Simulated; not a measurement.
## Electronic structure of BaTiO3 in real space

```
Ba Ti O
1.0
     0.00000    0.00000    4.02885
     4.02885   -4.02885    0.00000
     4.02885    4.02885    0.00000
Ba Ti O
2 2 6
Cartesian
  2.0158 -2.0131 2.0144
  2.0158 2.0158 2.0144
  0.0512 0.0512 0.0000
  4.0800 0.0512 0.0000
  1.9312 -0.0409 0.0000
  5.9601 -0.0409 0.0000
  3.9880 -2.0976 0.0000
  3.9880 1.9312 0.0000
  3.9880 -0.0409 2.0144
  3.9880 3.9880 2.0144
```

Space group Amm2; a point of a scan over the structure, not its minimum; computed pressure about 2 GPa in this cell; computed without spin polarisation; Hubbard U of 4 eV on Ti d only; PAW files of the earlier set (soft_1).

These are results of DFT PBE+U, scalar-relativistic, plane waves, PAW, not measurements.

Core electrons are frozen (PAW), and the valence fields are smoothed inside the atomic spheres.

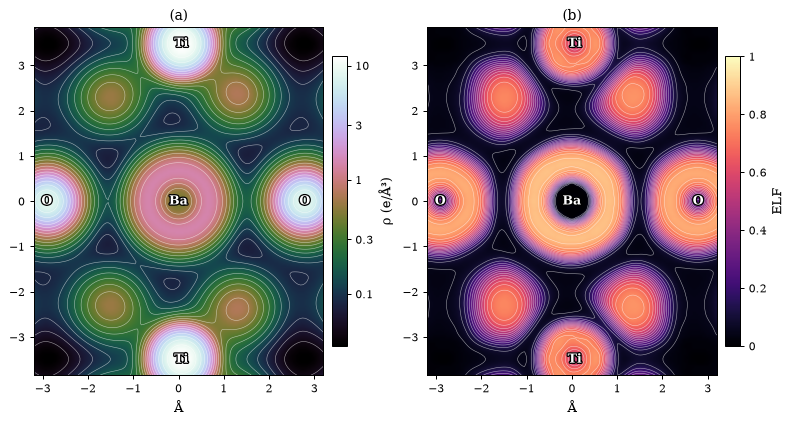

Figure 1. (a) valence charge density (pseudo); (b) ELF on the (110) plane of the conventional cell.

Q: Describe what can be read from this map.

A: The plane passes through Ba, Ti and O nuclei.
Atoms just off the plane (O, 0.8 Å away) can leave unmarked features too.
Ba–O (2.79 Å): ρ is about 0.21 e/Å³ halfway; the ELF is about 0.15 at the midpoint (a closed-shell, largely ionic contact).
Ba–O (2.91 Å): the density is about 0.17 e/Å³ at the midpoint; the ELF is about 0.10 at the midpoint: a closed-shell, largely ionic contact.
Between the atoms the lowest density in this plane is 0.04 e/Å³.
The features right at Ba and Ti lie inside the PAW spheres, where the map follows smoothed inner orbitals and isn't to be read closely.

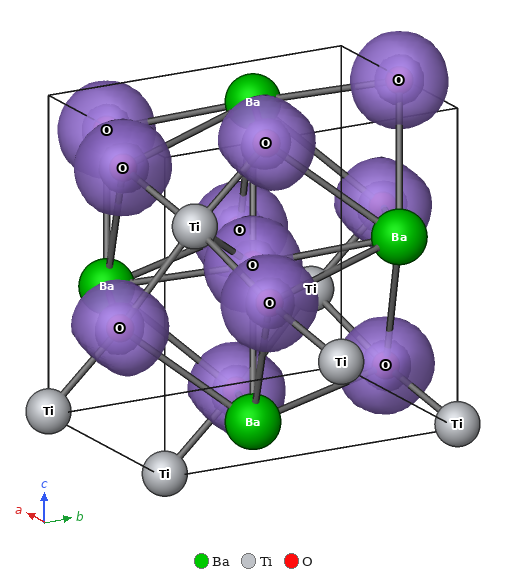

Figure 2. Isosurface of the ELF at 0.75 (purple), seen at an oblique angle. Only the valence region is drawn (cores and ρ < 0.01 e/Å³ removed). Sticks mark near contacts.

Q: Identify the bonds, lone pairs and shells in this picture.

A: The surface consists of six regions wrapped around O (the valence shell of each), counted in one cell of 10 atoms. Regions shared between cells count once. Profiles from the grid: Ti–O (1.88 Å): the ELF peaks at about 0.80 in the valence shell of O, 0.6 Å from its nucleus, and is about 0.25 at the midpoint (no shared electron pair shows on this line).

Q: Does the calculation make it a metal, or give it a gap?

A: It is gapped, with a Kohn–Sham gap of 2.5 eV on the k-point mesh (the band edges may lie off the mesh, which would make the gap smaller).

Timing: the PBE+U single point behind this (5 atoms in its input) took 35 s of wall time on 2 threads of Arm Neoverse N1, with a peak memory of 0.56 GiB. Launch command: `dft run input.yaml --threads 2 --pin off --max-ram 4096MiB --backend cpu --events-out ev --progress --plain --runs-dir out`. The host was shared, and the program was a development build.
